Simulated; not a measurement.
## The substitutional impurity Cu_Zn in ZnO (P6_3mc) at charge −1

Aim: the structure, spin and electronic states of Cu_Zn in ZnO (P6_3mc) with charge −1. The model is a cell of 72 host atoms with 1 Zn taken out and 1 Cu put in.

Calculated with an electronic-structure code; plane-wave PAW DFT, r2SCAN; relaxation and single points of a defect supercell at fixed charge in a uniform background.

## (1) Set-up

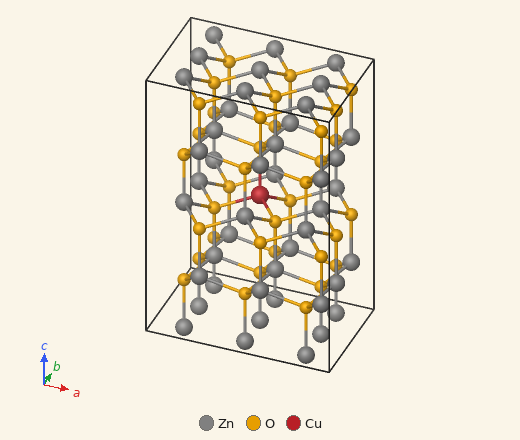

The starting structure, seen slightly off an axis (zinc grey, oxygen orange, copper red). Some periodic images of atoms are drawn too.

The cell holds 72 atoms: 35 Zn, 36 O and 1 Cu. Cell: a = 9.705 Å, b = 9.705 Å, c = 10.424 Å, α = 90.0°, β = 90.0°, γ = 120.0°. It derives from ZnO (space group P6_3mc). Nearest the centre at fractional (0.444, 0.556, 0.500): Cu38 at 0.00 Å, O11 at 1.97 Å, O43 at 1.97 Å, O35 at 1.97 Å, O40 at 1.98 Å, Zn9 at 3.21 Å, Zn41 at 3.21 Å, Zn13 at 3.21 Å. The cell carries charge −1.

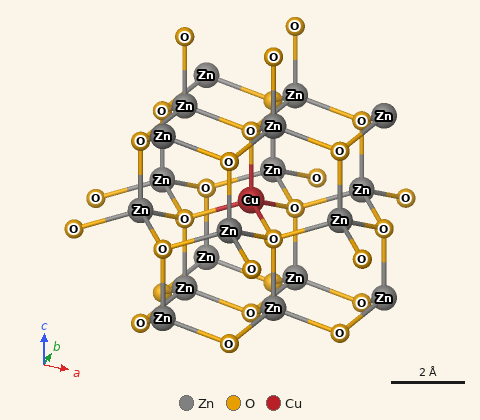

The atoms within 5 Å of the centre.

As a file:

```xyz
72
Lattice="9.7047 0.0000 0.0000 -4.8523 8.4045 0.0000 0.0000 0.0000 10.4244" Properties=species:S:1:pos:R:3 pbc="T T T"
Zn    1.6174    0.9338    2.6083
Zn    0.0000    1.8677    0.0022
O     1.6174    0.9338    4.5862
O     0.0000    1.8677    1.9801
Zn    1.6174    0.9338    7.8205
Zn    0.0000    1.8677    5.2144
O     1.6174    0.9338    9.7984
O     0.0000    1.8677    7.1923
Zn    0.0000    3.7353    2.6083
Zn   -1.6174    4.6692    0.0022
O     0.0000    3.7353    4.5862
O    -1.6174    4.6692    1.9801
Zn    0.0000    3.7353    7.8205
Zn   -1.6174    4.6692    5.2144
O     0.0000    3.7353    9.7984
O    -1.6174    4.6692    7.1923
Zn   -1.6174    6.5368    2.6083
Zn   -3.2349    7.4707    0.0022
O    -1.6174    6.5368    4.5862
O    -3.2349    7.4707    1.9801
Zn   -1.6174    6.5368    7.8205
Zn   -3.2349    7.4707    5.2144
O    -1.6174    6.5368    9.7984
O    -3.2349    7.4707    7.1923
Zn    4.8523    0.9338    2.6083
Zn    3.2349    1.8677    0.0022
O     4.8523    0.9338    4.5862
O     3.2349    1.8677    1.9801
Zn    4.8523    0.9338    7.8205
Zn    3.2349    1.8677    5.2144
O     4.8523    0.9338    9.7984
O     3.2349    1.8677    7.1923
Zn    3.2349    3.7353    2.6083
Zn    1.6174    4.6692    0.0022
O     3.2349    3.7353    4.5862
O     1.6174    4.6692    1.9801
Zn    3.2349    3.7353    7.8205
Cu    1.6174    4.6692    5.2144
O     3.2349    3.7353    9.7984
O     1.6174    4.6692    7.1923
Zn    1.6174    6.5368    2.6083
Zn    0.0000    7.4707    0.0022
O     1.6174    6.5368    4.5862
O     0.0000    7.4707    1.9801
Zn    1.6174    6.5368    7.8205
Zn    0.0000    7.4707    5.2144
O     1.6174    6.5368    9.7984
O     0.0000    7.4707    7.1923
Zn    8.0872    0.9338    2.6083
Zn    6.4698    1.8677    0.0022
O     8.0872    0.9338    4.5862
O     6.4698    1.8677    1.9801
Zn    8.0872    0.9338    7.8205
Zn    6.4698    1.8677    5.2144
O     8.0872    0.9338    9.7984
O     6.4698    1.8677    7.1923
Zn    6.4698    3.7353    2.6083
Zn    4.8523    4.6692    0.0022
O     6.4698    3.7353    4.5862
O     4.8523    4.6692    1.9801
Zn    6.4698    3.7353    7.8205
Zn    4.8523    4.6692    5.2144
O     6.4698    3.7353    9.7984
O     4.8523    4.6692    7.1923
Zn    4.8523    6.5368    2.6083
Zn    3.2349    7.4707    0.0022
O     4.8523    6.5368    4.5862
O     3.2349    7.4707    1.9801
Zn    4.8523    6.5368    7.8205
Zn    3.2349    7.4707    5.2144
O     4.8523    6.5368    9.7984
O     3.2349    7.4707    7.1923
```

The host's dielectric constants go in as inputs: (5.30, 5.30, 5.34) for the electrons alone, (10.07, 10.07, 10.93) with the ions, from a response run on this crystal (DFPT, PBEsol) at that run's own cell.

The cell's shortest repeat is 9.7 Å.

## (2) Relaxing the atoms, r2SCAN

Random displacements of about 0.05 Å break the site symmetry at the start, so that the relaxation can reach a distorted minimum if there is one. Forces are taken at one point at (¼, ¼, ¼). The cell holds 1 electron more than the neutral one, with a uniform background that keeps it neutral on the whole.

File qm1.relax/input.yaml:

```yaml
crystal:
  lattice:
    - [3.23489549, 0.0, 0.0]
    - [-1.61744775, 2.80150168, 0.0]
    - [0.0, 0.0, 5.2122085]
  atoms:
    - { symbol: Zn, position: [0.66666667, 0.33333333, 0.50041752] }
    - { symbol: Zn, position: [0.33333333, 0.66666667, 0.00041752] }
    - { symbol: O, position: [0.66666667, 0.33333333, 0.87989248] }
    - { symbol: O, position: [0.33333333, 0.66666667, 0.37989248] }
  supercell: [3, 3, 2]
  defects: [{ substitution: { at: 37, symbol: Cu } }]
total_charge: -1
basis:
  ecutwfc: 500
  xc_grid: 2
hamiltonian:
  xc: r2scan
  pseudopotentials: { kind: paw, paw: { folder: soft_1 } }
kpoints:
  mp_grid: { grid: [1, 1, 1], shift: [0.25, 0.25, 0.25] }
scf:
  occupations: { method: fixed }
  max_iter: 80
output:
  forces: true
  charged_corrections: { epsilon: [5.3, 5.3, 5.34], static_epsilon: [10.07, 10.07, 10.93] }
relax:
  f_tol: 0.02
  max_steps: 80
  random_displacement: { amplitude: 0.05, seed: 1853 }
checkpoint:
  write: "../qm1.relax.run"
  compress: false
  write_wavefunctions: true
  write_every: 100000
```

Launch:

```sh
> dft run input.yaml --threads 8 --pin off --max-ram 15073MiB --backend cpu --events-out ev --progress --plain --runs-dir out
```

Numbers of over 12 decimals in the logs are rounded to 6 here.

The log of the run:

```text
[... repeated set-up lines and file paths are left out, and long positions are rounded to six places ...]
Engine: dft, aarch64-unknown-linux-gnu
Pseudopotentials: kind: paw
Pseudopotential: Zn, paw, valence charge 12, recommended cutoff 500 eV (meta_gga), soft_1/Zn.paw
Pseudopotential: O, paw, valence charge 6, recommended cutoff 500 eV (meta_gga), soft_1/O.paw
Pseudopotential: Cu, paw, valence charge 19, recommended cutoff 500 eV (meta_gga), soft_1/Cu.paw
Functional definition: r2SCAN
  parameter k0 = 0.174
  parameter k1 = 0.065
  parameter a1 = 4.9479
  exchange = r2scan_x(k0 = k0, k1 = k1, a1 = a1)
  correlation = r2scan_c
Crystal: 72 atoms, lattice volume = 850.248 Å³
Basis set: ecut = 500 eV, 21561 PW (Γ), exchange–correlation on 144×144×160 points (8 copies of the dense FFT grid, shifted against one another)
Bands: 400, of which v1, the nominal top of the filled ones, is band 328 counted from 1 (327 counted from 0)
Symmetry: 1 space group operations
k-points: 1
Non-local potential: Zn, projectors of the file, l = 0: 2, l = 1: 2, l = 2: 3, l = 3: 1
Non-local potential: O, projectors of the file, l = 0: 2, l = 1: 2, l = 2: 1
Non-local potential: Cu, projectors of the file, l = 0: 3, l = 1: 2, l = 2: 3, l = 3: 1
PAW form: soft (Blöchl's): semilocal exchange-correlation on the pseudo side does not see the compensation charge
PAW frozen core: Zn, regenerated for the run's functional (the file was generated under x = pbe(κ = 0.804, μ = 0.219515), c = pbe(β = 0.066725))
PAW frozen core: O, regenerated for the run's functional (the file was generated under x = pbe(κ = 0.804, μ = 0.219515), c = pbe(β = 0.066725))
PAW frozen core: Cu, regenerated for the run's functional (the file was generated under x = pbe(κ = 0.804, μ = 0.219515), c = pbe(β = 0.066725))
PAW one-centre angular grid: Zn, 590 points (default); XC on 160 Gauss nodes
PAW one-centre angular grid: O, 302 points (default); XC on 160 Gauss nodes
PAW one-centre angular grid: Cu, 590 points (default); XC on 160 Gauss nodes
Initial density: superposition of atomic densities (chi_scale 0.1, normalization cell, long waves kept (reshape's long-wave potential 0.07 eV rms))
Initial wavefunctions: pseudopotential atomic-orbital guess
Functional: x = r2scan, c = r2scan; τ floored in thin density (d = 2e-4 eV/Å³)
SCF iter   1: F=—  HF=-143526.011718 eV  |F-HF|=—  |Δ(HF+E_count)|=         —  Δρ=1.18e-1  dr2=6.33e1  dr2_τ=1.52e0  ethr=3.10e-3  ⟨swp⟩=5.0  Hψ=1463  notcnv=0  defer=68
preconditioner: auto → Resta (q_TF=auto, 2.613 Å⁻¹)  ε∞=5.9  [insulator: Δε(μ)=2.121 eV  Ē_g=14.691 eV  n_scr=242 (ndim 8)  ℏωp=32.4 eV  f_vac=0.000  ε∞_Penn≈5.9]
SCF iter   2: F=—  HF=-143512.727394 eV  |F-HF|=—  |Δ(HF+E_count)|=    1.33e1  Δρ=8.14e-2  dr2=4.74e1  dr2_τ=4.68e-1  ethr=3.10e-3  ⟨swp⟩=4.0  Hψ=776  notcnv=0  defer=69
SCF iter   3: F=—  HF=-143517.744349 eV  |F-HF|=—  |Δ(HF+E_count)|=    5.02e0  Δρ=6.03e-2  dr2=2.17e1  dr2_τ=2.95e-1  ethr=3.10e-3  ⟨swp⟩=3.0  Hψ=925  notcnv=0  defer=68
SCF iter   4: F=—  HF=-143512.902004 eV  |F-HF|=—  |Δ(HF+E_count)|=    4.84e0  Δρ=3.62e-2  dr2=9.73e0  dr2_τ=9.13e-2  ethr=3.10e-3  ⟨swp⟩=2.0  Hψ=767  notcnv=0  defer=66
SCF iter   5: F=—  HF=-143511.868047 eV  |F-HF|=—  |Δ(HF+E_count)|=    1.03e0  Δρ=2.09e-2  dr2=3.91e0  dr2_τ=2.82e-2  ethr=1.48e-3  ⟨swp⟩=2.0  Hψ=446  notcnv=0  defer=68
SCF iter   6: F=—  HF=-143511.331768 eV  |F-HF|=—  |Δ(HF+E_count)|=   5.36e-1  Δρ=4.19e-3  dr2=2.15e-1  dr2_τ=2.50e-3  ethr=5.95e-4  ⟨swp⟩=2.0  Hψ=446  notcnv=0  defer=69
SCF iter   7: F=—  HF=-143511.670084 eV  |F-HF|=—  |Δ(HF+E_count)|=   3.38e-1  Δρ=5.23e-2  dr2=2.32e1  dr2_τ=8.11e-2  ethr=3.28e-5  ⟨swp⟩=3.0  Hψ=769  notcnv=0  defer=70
SCF iter   8: F=—  HF=-143511.396541 eV  |F-HF|=—  |Δ(HF+E_count)|=   2.74e-1  Δρ=8.20e-3  dr2=6.01e-1  dr2_τ=2.46e-3  ethr=3.28e-5  ⟨swp⟩=2.0  Hψ=768  notcnv=0  defer=70
SCF iter   9: F=—  HF=-143511.368337 eV  |F-HF|=—  |Δ(HF+E_count)|=   2.82e-2  Δρ=6.83e-3  dr2=3.93e-1  dr2_τ=1.10e-3  ethr=3.28e-5  ⟨swp⟩=2.0  Hψ=439  notcnv=0  defer=70
SCF iter  10: F=—  HF=-143511.353414 eV  |F-HF|=—  |Δ(HF+E_count)|=   1.49e-2  Δρ=5.61e-3  dr2=2.67e-1  dr2_τ=8.83e-4  ethr=3.28e-5  ⟨swp⟩=2.0  Hψ=336  notcnv=0  defer=66
SCF iter  11: F=—  HF=-143511.346319 eV  |F-HF|=—  |Δ(HF+E_count)|=   7.10e-3  Δρ=4.87e-3  dr2=2.02e-1  dr2_τ=6.48e-4  ethr=3.28e-5  ⟨swp⟩=1.0  Hψ=334  notcnv=0  defer=66
SCF iter  12: F=—  HF=-143511.333895 eV  |F-HF|=—  |Δ(HF+E_count)|=   1.24e-2  Δρ=2.85e-3  dr2=6.83e-2  dr2_τ=2.51e-4  ethr=3.07e-5  ⟨swp⟩=2.0  Hψ=340  notcnv=0  defer=66
SCF iter  13: F=—  HF=-143511.328533 eV  |F-HF|=—  |Δ(HF+E_count)|=   5.36e-3  Δρ=2.50e-4  dr2=3.27e-4  dr2_τ=6.11e-6  ethr=1.04e-5  ⟨swp⟩=2.0  Hψ=444  notcnv=0  defer=67
SCF iter  14: F=—  HF=-143511.329460 eV  |F-HF|=—  |Δ(HF+E_count)|=   9.28e-4  Δρ=6.29e-4  dr2=3.39e-3  dr2_τ=1.45e-5  ethr=4.99e-8  ⟨swp⟩=2.0  Hψ=662  notcnv=0  defer=66
SCF iter  15: F=—  HF=-143511.329759 eV  |F-HF|=—  |Δ(HF+E_count)|=   2.99e-4  Δρ=1.00e-3  dr2=8.65e-3  dr2_τ=3.19e-5  ethr=4.99e-8  ⟨swp⟩=3.0  Hψ=668  notcnv=0  defer=66  recentre
SCF iter  16: F=—  HF=-143511.329299 eV  |F-HF|=—  |Δ(HF+E_count)|=   4.60e-4  Δρ=4.19e-4  dr2=1.49e-3  dr2_τ=5.07e-6  ethr=4.99e-8  ⟨swp⟩=3.0  Hψ=668  notcnv=0  defer=66
SCF iter  17: F=—  HF=-143511.329232 eV  |F-HF|=—  |Δ(HF+E_count)|=   6.70e-5  Δρ=1.60e-4  dr2=2.24e-4  dr2_τ=6.89e-7  ethr=4.99e-8  ⟨swp⟩=2.0  Hψ=339  notcnv=0  defer=66
SCF iter  18: F=-143511.329214 eV  HF=-143511.329221 eV  |F-HF|=6.25e-6  |Δ(HF+E_count)|=   1.08e-5  Δρ=2.74e-5  dr2=6.86e-6  dr2_τ=5.57e-8  ethr=1.52e-9  ⟨swp⟩=3.0  Hψ=1399  notcnv=0
SCF 1 converged in 18 iterations: F = -143511.329214 eV  dr2 = 6.86e-6
  greatest PAW one-centre occupation: 1.002 electrons in one spin orbital (limit 2), on the Cu atom at site 37 (counted from 0), in its partial waves of l = 0
relax step   1: F+E_penalty+E_count = -143511.32921449 eV  Δ(F+E_penalty+E_count) = +0.000e0 eV  max|allowed force component| = 1.780e0 eV/Å  Δτ_max = 0.0000 Å  (18 SCF iters, dr2 threshold 1.00e-5 eV, accepted)
[... the SCF cycles and remarks between the steps are left out from here to the last step ...]
relax step   2: F+E_penalty+E_count = -143512.02945608 eV  Δ(F+E_penalty+E_count) = -7.002e-1 eV  max|allowed force component| = 1.209e0 eV/Å  Δτ_max = 0.0434 Å  (9 SCF iters, dr2 threshold 1.00e-4 eV, accepted)
relax step   3: F+E_penalty+E_count = -143512.59917604 eV  Δ(F+E_penalty+E_count) = -5.697e-1 eV  max|allowed force component| = 2.819e-1 eV/Å  Δτ_max = 0.2000 Å  (8 SCF iters, dr2 threshold 9.13e-5 eV, accepted)
relax step   4: F+E_penalty+E_count = -143512.61460051 eV  Δ(F+E_penalty+E_count) = -1.542e-2 eV  max|allowed force component| = 1.201e-1 eV/Å  Δτ_max = 0.1142 Å  (8 SCF iters, dr2 threshold 4.97e-6 eV, accepted)
relax step   5: F+E_penalty+E_count = -143512.62065000 eV  Δ(F+E_penalty+E_count) = -6.049e-3 eV  max|allowed force component| = 7.602e-2 eV/Å  Δτ_max = 0.0401 Å  (8 SCF iters, dr2 threshold 9.01e-7 eV, accepted)
relax step   6: F+E_penalty+E_count = -143512.62703530 eV  Δ(F+E_penalty+E_count) = -6.385e-3 eV  max|allowed force component| = 5.129e-2 eV/Å  Δτ_max = 0.0725 Å  (9 SCF iters, dr2 threshold 1.05e-6 eV, accepted)
relax step   7: F+E_penalty+E_count = -143512.62814920 eV  Δ(F+E_penalty+E_count) = -1.114e-3 eV  max|allowed force component| = 5.572e-2 eV/Å  Δτ_max = 0.0280 Å  (7 SCF iters, dr2 threshold 1.05e-6 eV, accepted)
relax step   8: F+E_penalty+E_count = -143512.62970222 eV  Δ(F+E_penalty+E_count) = -1.553e-3 eV  max|allowed force component| = 1.289e-2 eV/Å  Δτ_max = 0.0357 Å  (7 SCF iters, dr2 threshold 1.41e-6 eV, accepted)
iter 1 solved again at ethr=1.50e-10 eV; its pass at ethr=3.10e-3 eV (dr2=9.85e-7 eV) is discarded
SCF iter   1: F=—  HF=-143512.629702 eV  |F-HF|=—  |Δ(HF+E_count)|=         —  Δρ=1.13e-5  dr2=9.85e-7  dr2_τ=2.28e-8  ethr=1.50e-10  ⟨swp⟩=1.0  Hψ=1018  notcnv=0  defer=66
SCF iter   2: F=—  HF=-143512.629702 eV  |F-HF|=—  |Δ(HF+E_count)|=   2.73e-7  Δρ=9.48e-6  dr2=6.80e-7  dr2_τ=5.67e-9  ethr=1.50e-10  ⟨swp⟩=2.0  Hψ=662  notcnv=0  defer=66
SCF iter   3: F=—  HF=-143512.629703 eV  |F-HF|=—  |Δ(HF+E_count)|=   3.73e-7  Δρ=2.12e-5  dr2=2.36e-6  dr2_τ=1.07e-8  ethr=1.04e-10  ⟨swp⟩=2.0  Hψ=662  notcnv=0  defer=66  recentre
SCF iter   4: F=-143512.629702 eV  HF=-143512.629702 eV  |F-HF|=2.71e-8  |Δ(HF+E_count)|=   3.19e-7  Δρ=2.02e-6  dr2=3.97e-8  dr2_τ=2.44e-9  ethr=1.52e-11  ⟨swp⟩=3.0  Hψ=1399  notcnv=0
SCF 9 converged in 4 iterations: F = -143512.629702 eV  dr2 = 3.97e-8
relax step   9: F+E_penalty+E_count = -143512.62970237 eV  Δ(F+E_penalty+E_count) = -1.512e-7 eV  max|allowed force component| = 1.271e-2 eV/Å  Δτ_max = 0.0000 Å  (4 SCF iters, accepted)
NSCF: frozen V_eff on 1 k-points
the band table was solved once a step of the walk had ended and its energy, with any forces and stress, was formed, with the checks that follow a solve (1480 applications of the Hamiltonian). They found nothing against the state; [...]
iter 1 solved again at ethr=6.09e-12 eV; its pass at ethr=3.10e-3 eV (dr2=4.00e-8 eV) is discarded
SCF iter   1: F=—  HF=-143512.629702 eV  |F-HF|=—  |Δ(HF+E_count)|=         —  Δρ=2.02e-6  dr2=3.97e-8  dr2_τ=2.44e-9  ethr=6.09e-12  ⟨swp⟩=2.0  Hψ=1417  notcnv=0
SCF iter   2: F=—  HF=-143512.629702 eV  |F-HF|=—  |Δ(HF+E_count)|=   2.95e-8  Δρ=5.87e-6  dr2=1.71e-7  dr2_τ=5.94e-10  ethr=6.06e-12  ⟨swp⟩=4.0  Hψ=1388  notcnv=0  recentre
SCF iter   3: F=-143512.629702 eV  HF=-143512.629702 eV  |F-HF|=1.16e-10  |Δ(HF+E_count)|=   7.19e-9  Δρ=7.19e-7  dr2=4.57e-9  dr2_τ=3.02e-10  ethr=6.06e-12  ⟨swp⟩=2.0  Hψ=1071  notcnv=0
SCF 10 converged in 3 iterations: F = -143512.629702 eV  dr2 = 4.57e-9
NSCF: frozen V_eff on 1 k-points
the band table was solved once a step of the walk had ended and its energy, with any forces and stress, was formed, with the checks that follow a solve (1129 applications of the Hamiltonian). They found nothing against the state; [...]
SCF converged after 3 iterations
Free energy (F): -143512.629702 eV
Harris-Foulkes:  -143512.629702 eV  (|F-HF|=1.16e-10)
Internal energy: -143512.629702 eV  (E = F + TS)
E sigma→0 (E₀):  -143512.629702 eV
Fermi energy:    8.621911 eV
--- Per-component energies (eV) ---
  E_band       = 336.975912
  E_kinetic    = 11464.583838
  E_local      = -84025.183171  (includes V_loc(G=0)·N_el)
  E_nonlocal   = 31904.170683
  E_hartree    = 32018.802153
  E_xc         = -5044.988224
  E_vxc        = -5536.141426  (∫ρ·V_xc dr)
  E_paw        = -74932.439095  (= ΣΔE_a)
  E_vpaw       = -17834.989799  (= ΣTr[D̂ρ^β])
  E_aug_tail   = 0.012160  (compensation charges beyond the density's cutoff)
  E_vtau       = 326.919308  (kinetic-family band-sum trace: ∫τ·v_τ [+ j·A + Jᵃ·Aᵃ] dr)
  E_ewald      = -54889.745467
  E_core_change = -7.842578  (= ΣΔE_core)
  E_smearing   = -0.000000  (= −TS)
  E_closure    = -0.000000  (closes the sum)
  E_deformation_potential = -14.161929  (in the stress; not in F)
  Σ components = -143512.629702   (vs F -143512.629702, Δ=0.00e0)
--- Forces (eV/Å), atoms counted from 1 ---
  atom   1  Zn     0.00054550     0.00075432     0.00103800
  atom   2  Zn     0.00006799    -0.00074595    -0.00125453
  [... 6 atoms left out ...]
  atom   9  Zn     0.00225170     0.00028036    -0.00326947
  [... 1 atom left out ...]
  atom  11  O      0.00318487    -0.00430565     0.01308827
  [... 1 atom left out ...]
  atom  13  Zn     0.00396284     0.00029420    -0.00670107
  [... 19 atoms left out ...]
  atom  33  Zn    -0.00197131    -0.00106602     0.00160178
  [... 1 atom left out ...]
  atom  35  O      0.00129286    -0.00105642     0.00204024
  [... 2 atoms left out ...]
  atom  38  Cu    -0.00582482    -0.00164528     0.00751408
  [... 1 atom left out ...]
  atom  40  O     -0.00633790    -0.00609768     0.00004853
  atom  41  Zn    -0.00073996    -0.00286418    -0.00369194
  [... 1 atom left out ...]
  atom  43  O      0.00296087     0.00263517     0.00160001
  [... 1 atom left out ...]
  atom  45  Zn     0.00276489     0.00237046    -0.00385797
  [... 27 atoms left out ...]
  max |Σ_I F_I| component: 2.66e-2 eV/Å
--- Charged-cell corrections in eV (Makov–Payne, q = -1.000 e, ε = [10.070, 10.070, 10.930]) ---
  F (periodic)     = -143512.629702  (uncorrected; the corrections below are reported, never added to it)
  E_corr1          = +0.209311  (monopole, q²α_M/2ε̄L, of the cell on which ε is isotropic)
  F Makov-Payne    = -143512.420391  (F + E_corr1; no measured alignment; for a localised charge, not one spread in a band: unchecked)
  no potential alignment in this run, which stands beside a crystal: run the host's input off dft write-host-input, and read the two finished runs by dft place-levels (neither reads a slab, a wire or a sheet, whose cell leaves a vacuum)
--- Band table (eV) ---
  k-point 0: bands = ["-105.6957", "-61.6346", "-61.5815", "-61.4844", [... 392 left out ...] "17.7408", "17.7671", "17.8479", "17.8904"]
--- Relaxed structure (9 steps of the walk, 9 accepted, 0 SCFs on fresh bases) ---
  F+E_penalty+E_count = -143512.62970237 eV   max|allowed force component| = 1.271e-2 eV/Å
  atoms:
    - { symbol: Zn, position: [0.222581, 0.111248, 0.249778] }
    - { symbol: Zn, position: [0.111526, 0.222573, -0.002667] }
    [... 6 atoms left out ...]
    - { symbol: Zn, position: [0.223775, 0.444659, 0.242324] }
    [... 1 atom left out ...]
    - { symbol: O, position: [0.205824, 0.436039, 0.426796] }
    [... 1 atom left out ...]
    - { symbol: Zn, position: [0.227710, 0.446904, 0.746032] }
    [... 19 atoms left out ...]
    - { symbol: Zn, position: [0.553754, 0.446141, 0.253907] }
    [... 1 atom left out ...]
    - { symbol: O, position: [0.554829, 0.443372, 0.439152] }
    [... 2 atoms left out ...]
    - { symbol: Cu, position: [0.403263, 0.536820, 0.522367] }
    [... 1 atom left out ...]
    - { symbol: O, position: [0.454642, 0.560401, 0.705130] }
    - { symbol: Zn, position: [0.553734, 0.773418, 0.253801] }
    [... 1 atom left out ...]
    - { symbol: O, position: [0.554691, 0.778535, 0.438977] }
    [... 1 atom left out ...]
    - { symbol: Zn, position: [0.560438, 0.783174, 0.749033] }
    [... 27 atoms left out ...]
```

Run time: 2.5 min. Hardware: 8 threads of Arm Neoverse V2, shared host; peak memory 3 GiB; 19 min of CPU time.

(Continued in part 2 of 2.)

[Logs are printed without paths, hosts, clocks, repeated set-up lines and the standing remarks that a program may print on its own settings, such as how far it seeks lower states.]

[Hosts, paths, dates, database ids (printed as entryN), source tags and the programs' standing remarks are cut or masked in the printed files.]

[A defect's name tells the site on which it was built; relaxed atoms can leave that site.]

[For some hosts the program warned that the k-mesh of the response run may be too coarse for force constants and the static dielectric constant; such warnings are not shown here.]
